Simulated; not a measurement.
# Run report: C₄H₉F₃HfO, molecular dynamics (part 1 of 3)

C₄H₉F₃HfO, SMILES CC(C)(C)[O][Hf]([F])([F])[F], computed with RKS PBE-d3bj/def2-SVP.

The geometry comes from this level: PBE0-D4/def2-TZVP. Figures and captions count atoms from 1; the log counts them from 0 in places.

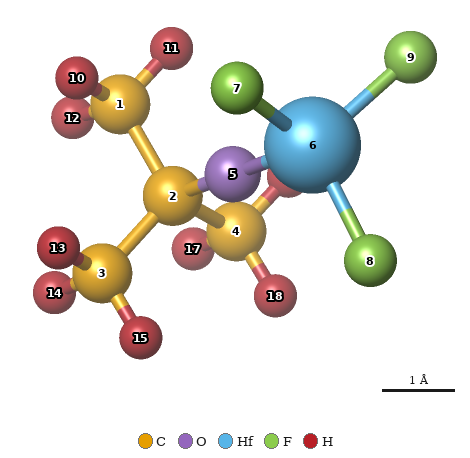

The structure as given in the input (ball-and-stick view, seen at a tilt; atoms are numbered from 1 in the order of the input). Sticks mark near contacts. Bond lengths as drawn: C–C 1.52 Å, C–H 1.09 Å, C–O 1.42 Å, F–Hf 1.91 Å and Hf–O 1.89 Å.

Input:
```yaml
crystal:
  periodic: [false, false, false]
  atoms:
    - {symbol: C, position_ang: [-1.632460, -0.061330, 0.683975]}
    - {symbol: C, position_ang: [-0.195670, -0.402801, 0.322330]}
    - {symbol: C, position_ang: [0.676804, -0.473533, 1.565517]}
    - {symbol: C, position_ang: [-0.126344, -1.700905, -0.466236]}
    - {symbol: O, position_ang: [0.304649, 0.635576, -0.502686]}
    - {symbol: Hf, position_ang: [0.970404, 2.023372, -1.601440]}
    - {symbol: F, position_ang: [0.737486, 3.703072, -0.718610]}
    - {symbol: F, position_ang: [2.829829, 1.733575, -1.938539]}
    - {symbol: F, position_ang: [0.017273, 2.037470, -3.258662]}
    - {symbol: H, position_ang: [-1.674959, 0.890454, 1.217681]}
    - {symbol: H, position_ang: [-2.243916, 0.017006, -0.217470]}
    - {symbol: H, position_ang: [-2.061913, -0.834500, 1.324512]}
    - {symbol: H, position_ang: [0.644252, 0.473575, 2.108236]}
    - {symbol: H, position_ang: [0.330525, -1.264750, 2.233770]}
    - {symbol: H, position_ang: [1.713091, -0.683017, 1.292117]}
    - {symbol: H, position_ang: [-0.726905, -1.626916, -1.375292]}
    - {symbol: H, position_ang: [-0.505589, -2.533515, 0.129949]}
    - {symbol: H, position_ang: [0.905643, -1.921331, -0.747352]}
basis:
  gaussian: {orbitals: def2-SVP}
hamiltonian: {xc: {name: PBE}, dispersion: d3bj}
md: {timestep: 1 fs, n_steps: 30, ensemble: nvt_nose_hoover, temperature: 500, initial_velocities: maxwell_boltzmann, seed: 32}
```

Run on 4 CPU threads, shared host.

Launched with:
```bash
dft run in.yaml --threads 4 --pin off --events-out ev --progress --plain --max-ram 66560MiB --backend cuda --devices 0, --max-vram 37GiB
```

Output:
```
Functional definition: PBE
  name "PBE"
  cite "Perdew, Burke & Ernzerhof, Phys. Rev. Lett. 77, 3865 (1996) doi:10.1103/PhysRevLett.77.3865"
  parent pbe
  parameter kappa = 0.804
  parameter beta = 0.06672455060314922
  exchange = pbe_x(kappa = kappa, mu = beta*pi^2/3)
  correlation = pbe_c(beta = beta)
2055 factors; their error is unknown
mean field evaluation 1: about -15760.8142 eV, gradient 1.0e2 eV
mean field evaluation 2: about -15629.6799 eV, gradient 2.7e2 eV
mean field evaluation 4: about -15781.3317 eV, gradient 2.4e1 eV
mean field evaluation 8: about -15782.3490 eV, gradient 3.8e-1 eV
mean field evaluation 16: about -15782.2184 eV, gradient 1.7e-3 eV
mean field -15782.21838213 eV, -579.9858279713 hartree, gradient 3.6e-5 eV, S^2 0.000000; 0 other end points of the search recorded, 0 dependent functions left out
the calculation of the forces begins
reference -15782.21845668 eV, -579.9858307112 hartree; 40, 40 occupied and 149, 149 virtual orbitals, 2055 factors
md step     0: t =     0.00 fs  T =   500.0 K  F+E_penalty+E_count = -15782.63670655 eV  E_kin = 1.034080 eV  conserved = -15781.60262656 eV  (32 SCF iters)
these checks for a lower state are left out or cut short: starts, cluster_reference, orbital_swaps, neighbouring_geometries, increment
2055 factors; their error is unknown
mean field -15782.13956654 eV, -579.9829315519 hartree, gradient 8.3e-6 eV, S^2 0.000000; 0 other end points of the search recorded, 0 dependent functions left out
the calculation of the forces begins
reference -15782.13964103 eV, -579.9829342895 hartree; 40, 40 occupied and 149, 149 virtual orbitals, 2055 factors
md step     1: t =     1.00 fs  T =   464.2 K  F+E_penalty+E_count = -15782.55819794 eV  E_kin = 0.960070 eV  conserved = -15781.59812966 eV  (33 SCF iters, 3 dispersion substeps)
[... from here on the SCF iterations and repeated set-up lines of each step are left out, up to the last step ...]
md step     2: t =     2.00 fs  T =   398.1 K  F+E_penalty+E_count = -15782.41422418 eV  E_kin = 0.823361 eV  conserved = -15781.59088001 eV  (33 SCF iters, 3 dispersion substeps)
md step     3: t =     3.00 fs  T =   345.9 K  F+E_penalty+E_count = -15782.30757466 eV  E_kin = 0.715377 eV  conserved = -15781.59225797 eV  (32 SCF iters, 3 dispersion substeps)
md step     4: t =     4.00 fs  T =   305.5 K  F+E_penalty+E_count = -15782.22714048 eV  E_kin = 0.631820 eV  conserved = -15781.59546019 eV  (32 SCF iters, 3 dispersion substeps)
md step     5: t =     5.00 fs  T =   257.9 K  F+E_penalty+E_count = -15782.12699486 eV  E_kin = 0.533441 eV  conserved = -15781.59380698 eV  (32 SCF iters, 3 dispersion substeps)
md step     6: t =     6.00 fs  T =   209.1 K  F+E_penalty+E_count = -15782.02324553 eV  E_kin = 0.432484 eV  conserved = -15781.59115577 eV  (32 SCF iters, 3 dispersion substeps)
md step     7: t =     7.00 fs  T =   176.7 K  F+E_penalty+E_count = -15781.95429568 eV  E_kin = 0.365344 eV  conserved = -15781.58950881 eV  (31 SCF iters, 3 dispersion substeps)
md step     8: t =     8.00 fs  T =   174.8 K  F+E_penalty+E_count = -15781.94895820 eV  E_kin = 0.361587 eV  conserved = -15781.58812329 eV  (32 SCF iters, 3 dispersion substeps)
md step     9: t =     9.00 fs  T =   212.3 K  F+E_penalty+E_count = -15782.02756763 eV  E_kin = 0.439168 eV  conserved = -15781.58941953 eV  (32 SCF iters, 3 dispersion substeps)
md step    10: t =    10.00 fs  T =   277.0 K  F+E_penalty+E_count = -15782.16683137 eV  E_kin = 0.572842 eV  conserved = -15781.59540622 eV  (32 SCF iters, 3 dispersion substeps)
md step    11: t =    11.00 fs  T =   330.3 K  F+E_penalty+E_count = -15782.28063254 eV  E_kin = 0.683016 eV  conserved = -15781.59958192 eV  (32 SCF iters, 3 dispersion substeps)
md step    12: t =    12.00 fs  T =   348.8 K  F+E_penalty+E_count = -15782.31403282 eV  E_kin = 0.721409 eV  conserved = -15781.59525110 eV  (32 SCF iters, 3 dispersion substeps)
md step    13: t =    13.00 fs  T =   357.7 K  F+E_penalty+E_count = -15782.32720041 eV  E_kin = 0.739692 eV  conserved = -15781.59086873 eV  (32 SCF iters, 3 dispersion substeps)
md step    14: t =    14.00 fs  T =   380.1 K  F+E_penalty+E_count = -15782.37752838 eV  E_kin = 0.786186 eV  conserved = -15781.59551329 eV  (32 SCF iters, 3 dispersion substeps)
md step    15: t =    15.00 fs  T =   392.1 K  F+E_penalty+E_count = -15782.40482485 eV  E_kin = 0.810966 eV  conserved = -15781.59891807 eV  (32 SCF iters, 3 dispersion substeps)
md step    16: t =    16.00 fs  T =   370.4 K  F+E_penalty+E_count = -15782.35637407 eV  E_kin = 0.766012 eV  conserved = -15781.59633336 eV  (32 SCF iters, 3 dispersion substeps)
md step    17: t =    17.00 fs  T =   326.8 K  F+E_penalty+E_count = -15782.26212133 eV  E_kin = 0.675940 eV  conserved = -15781.59302721 eV  (32 SCF iters, 3 dispersion substeps)
md step    18: t =    18.00 fs  T =   284.0 K  F+E_penalty+E_count = -15782.17102199 eV  E_kin = 0.587397 eV  conserved = -15781.59128028 eV  (32 SCF iters, 3 dispersion substeps)
md step    19: t =    19.00 fs  T =   256.6 K  F+E_penalty+E_count = -15782.11258107 eV  E_kin = 0.530624 eV  conserved = -15781.59037932 eV  (36 SCF iters, 3 dispersion substeps)
md step    20: t =    20.00 fs  T =   250.4 K  F+E_penalty+E_count = -15782.09993622 eV  E_kin = 0.517789 eV  conserved = -15781.59133947 eV  (33 SCF iters, 3 dispersion substeps)
md step    21: t =    21.00 fs  T =   256.9 K  F+E_penalty+E_count = -15782.11633282 eV  E_kin = 0.531388 eV  conserved = -15781.59496236 eV  (33 SCF iters, 3 dispersion substeps)
md step    22: t =    22.00 fs  T =   253.6 K  F+E_penalty+E_count = -15782.11070327 eV  E_kin = 0.524446 eV  conserved = -15781.59715873 eV  (33 SCF iters, 3 dispersion substeps)
md step    23: t =    23.00 fs  T =   230.3 K  F+E_penalty+E_count = -15782.05795702 eV  E_kin = 0.476350 eV  conserved = -15781.59339648 eV  (33 SCF iters, 3 dispersion substeps)
md step    24: t =    24.00 fs  T =   213.3 K  F+E_penalty+E_count = -15782.01683410 eV  E_kin = 0.441210 eV  conserved = -15781.58827970 eV  (33 SCF iters, 3 dispersion substeps)
md step    25: t =    25.00 fs  T =   231.6 K  F+E_penalty+E_count = -15782.05682960 eV  E_kin = 0.478947 eV  conserved = -15781.59146114 eV  (33 SCF iters, 3 dispersion substeps)
md step    26: t =    26.00 fs  T =   266.6 K  F+E_penalty+E_count = -15782.13375960 eV  E_kin = 0.551329 eV  conserved = -15781.59709956 eV  (32 SCF iters, 3 dispersion substeps)
md step    27: t =    27.00 fs  T =   281.7 K  F+E_penalty+E_count = -15782.16358763 eV  E_kin = 0.582637 eV  conserved = -15781.59687591 eV  (33 SCF iters, 3 dispersion substeps)
md step    28: t =    28.00 fs  T =   272.1 K  F+E_penalty+E_count = -15782.13952014 eV  E_kin = 0.562738 eV  conserved = -15781.59402952 eV  (33 SCF iters, 3 dispersion substeps)
md step    29: t =    29.00 fs  T =   255.1 K  F+E_penalty+E_count = -15782.10101685 eV  E_kin = 0.527641 eV  conserved = -15781.59193402 eV  (33 SCF iters, 3 dispersion substeps)
these checks for a lower state are left out or cut short: starts, cluster_reference, orbital_swaps, neighbouring_geometries, increment
2055 factors; their error is unknown
mean field evaluation 256: about -15781.6752 eV, gradient 1.0e-5 eV
mean field -15781.67520613 eV, -579.9658666215 hartree, gradient 1.0e-5 eV, S^2 0.000000; 0 other end points of the search recorded, 0 dependent functions left out
the calculation of the forces begins
reference -15781.67528207 eV, -579.9658694123 hartree; 40, 40 occupied and 149, 149 virtual orbitals, 2055 factors
2055 factors; their error is unknown
mean field -15781.67520613 eV, -579.9658666215 hartree, gradient 1.9e-5 eV, S^2 0.000000; 1 other end points of the search recorded, 0 dependent functions left out
the calculation of the forces begins
reference -15781.67528207 eV, -579.9658694123 hartree; 40, 40 occupied and 149, 149 virtual orbitals, 2055 factors
md step    30: t =    30.00 fs  T =   247.3 K  F+E_penalty+E_count = -15782.08250481 eV  E_kin = 0.511540 eV  conserved = -15781.59082668 eV  (33 SCF iters, 3 dispersion substeps)
```

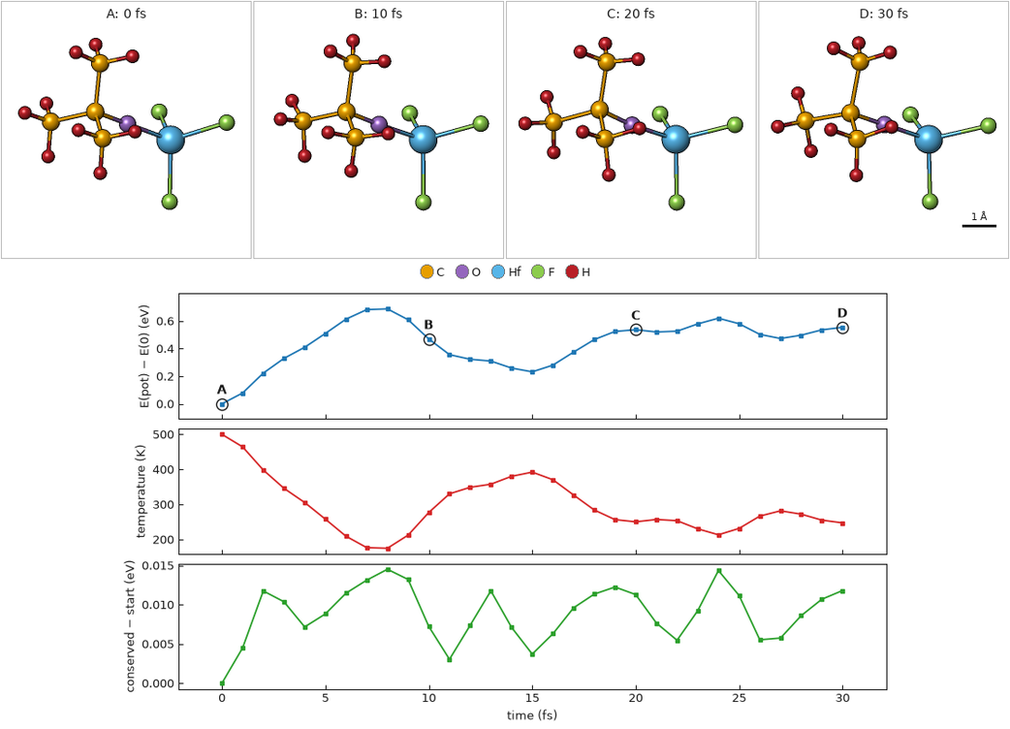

Frames of the molecular dynamics (ball-and-stick, seen at a tilt) above the curves, on which the letters mark them. The trajectory kept here has 31 frames over 30 fs. The temperature starts at 500 K, ranges from 175 to 500 K and averages 274 K over the second half. The potential energy ends 0.554 eV above its first value. The conserved quantity stays within 0.015 eV. After an unweighted best fit of the last frame on the first, the root-mean-square displacement is 0.22 Å, and H18 has moved furthest (0.49 Å).

```
Total energy: -15782.08258075 eV, -579.9808373627 hartree
Atom 0 at    -1.666820     0.001256     0.766736 Å, force     0.906096    -1.906217    -0.667577 eV/Å
Atom 1 at    -0.168814    -0.485278     0.321616 Å, force    -2.184475     1.235093    -0.342103 eV/Å
Atom 2 at     0.682576    -0.581881     1.543007 Å, force     0.312524     1.104813     1.524108 eV/Å
Atom 3 at    -0.180773    -1.778180    -0.561153 Å, force     1.457980     0.614607     0.811282 eV/Å
Atom 4 at     0.323227     0.611314    -0.486467 Å, force    -0.110996    -0.593122     0.342443 eV/Å
Atom 5 at     0.956380     2.038086    -1.582218 Å, force     0.096755     0.451587    -1.026445 eV/Å
Atom 6 at     0.856373     3.828763    -0.816623 Å, force    -0.222213    -0.468876    -0.077543 eV/Å
Atom 7 at     2.835984     1.816596    -1.939135 Å, force    -0.110700    -0.142625     0.092790 eV/Å
Atom 8 at     0.069641     1.851284    -3.322923 Å, force     0.279777     0.184536     0.773796 eV/Å
Atom 9 at    -1.780499     0.880750     1.396253 Å, force     0.699018     0.666341     0.367191 eV/Å
Atom 10 at    -2.263127     0.181973    -0.129562 Å, force    -0.213730     0.063060    -0.588231 eV/Å
Atom 11 at    -2.186352    -0.812198     1.314294 Å, force     0.098722    -0.160022    -0.008205 eV/Å
Atom 12 at     0.504375     0.448187     2.122389 Å, force     0.829396    -1.948041    -0.794661 eV/Å
Atom 13 at     0.292284    -1.425971     2.185873 Å, force     0.455438     0.531357    -0.233954 eV/Å
Atom 14 at     1.772543    -0.752633     1.259906 Å, force    -0.816049     0.200304     0.472267 eV/Å
Atom 15 at    -1.066707    -1.787537    -1.174132 Å, force    -0.731849    -0.094031    -0.742565 eV/Å
Atom 16 at    -0.122971    -2.737664     0.030640 Å, force    -0.050280     0.665089    -0.244025 eV/Å
Atom 17 at     0.744491    -1.674008    -1.209245 Å, force    -0.695414    -0.403853     0.341431 eV/Å
Dipole moment:    -0.344909    -0.543529     0.486213 e Å
```

Trajectory as extended XYZ (Å, eV, eV/Å), 26 of the 31 frames kept, from step=0 to step=30:
```
18
Properties=species:S:1:pos:R:3:forces:R:3 step=0 time_fs=0.0 energy=-15782.63671 temperature=500.0
C    -1.6325   -0.0613    0.6840    0.1384  -0.0531  -0.0235
C    -0.1957   -0.4028    0.3223   -0.0022  -0.0057   0.0045
C     0.6768   -0.4735    1.5655   -0.0985  -0.0100  -0.1129
C    -0.1263   -1.7009   -0.4662   -0.0150   0.1151   0.0955
O     0.3046    0.6356   -0.5027   -0.0969  -0.2023   0.1595
Hf    0.9704    2.0234   -1.6014    0.1082   0.2251  -0.1780
F     0.7375    3.7031   -0.7186   -0.0767   0.4389   0.2643
F     2.8298    1.7336   -1.9385    0.5020  -0.1060  -0.0728
F     0.0173    2.0375   -3.2587   -0.2760  -0.0218  -0.4382
H    -1.6750    0.8905    1.2177   -0.0358   0.4778   0.2643
H    -2.2439    0.0170   -0.2175   -0.3153   0.0489  -0.4445
H    -2.0619   -0.8345    1.3245   -0.2383  -0.3691   0.3186
H     0.6443    0.4736    2.1082   -0.0028   0.4719   0.2772
H     0.3305   -1.2648    2.2338   -0.1504  -0.3861   0.3505
H     1.7131   -0.6830    1.2921    0.5236  -0.1000  -0.1241
H    -0.7269   -1.6269   -1.3753   -0.2935   0.0257  -0.4611
H    -0.5056   -2.5335    0.1299   -0.1829  -0.4316   0.2734
H     0.9056   -1.9213   -0.7474    0.5121  -0.1179  -0.1527
18
Properties=species:S:1:pos:R:3:forces:R:3 step=1 time_fs=1.0 energy=-15782.55820 temperature=464.2
C    -1.6285   -0.0640    0.6826   -0.3960   0.5164   0.1453
C    -0.1915   -0.4121    0.3177   -0.5003   0.5319   0.1526
C     0.6736   -0.4659    1.5719   -0.2391  -1.5450  -1.2117
C    -0.1303   -1.6971   -0.4736   -0.4456   0.0247  -0.2811
O     0.3056    0.6306   -0.4993    0.0254   0.0103  -0.0171
Hf    0.9693    2.0237   -1.6010    0.1933   0.1134  -0.0151
F     0.7424    3.7073   -0.7223   -0.0840   0.4196   0.2531
F     2.8317    1.7367   -1.9390    0.4203  -0.0950  -0.0609
F     0.0216    2.0312   -3.2571   -0.3249  -0.0166  -0.5191
H    -1.6612    0.9008    1.2379    0.0179  -0.0946  -0.0919
H    -2.2750    0.0442   -0.2136    0.0982  -0.0714  -0.0016
H    -2.0688   -0.8272    1.3416   -0.1166  -0.2380   0.1053
H     0.6568    0.4398    2.1086   -0.0611   1.7572   0.9617
H     0.3375   -1.2790    2.2118   -0.1889  -0.4495   0.5076
H     1.6829   -0.6959    1.2520    0.9115  -0.0853  -0.0399
H    -0.7584   -1.6552   -1.3962    0.1981   0.0483   0.2533
H    -0.4788   -2.5160    0.1551   -0.2394  -0.5753   0.2311
H     0.9035   -1.8933   -0.7361    0.7314  -0.2510  -0.3715
```

Cost: the run behind this (18 atoms in its input) took 52 s (wall time) on one NVIDIA H100 GPU, with 4 threads of AMD EPYC 7R13. The machine and GPU were shared, and the program was a development build.
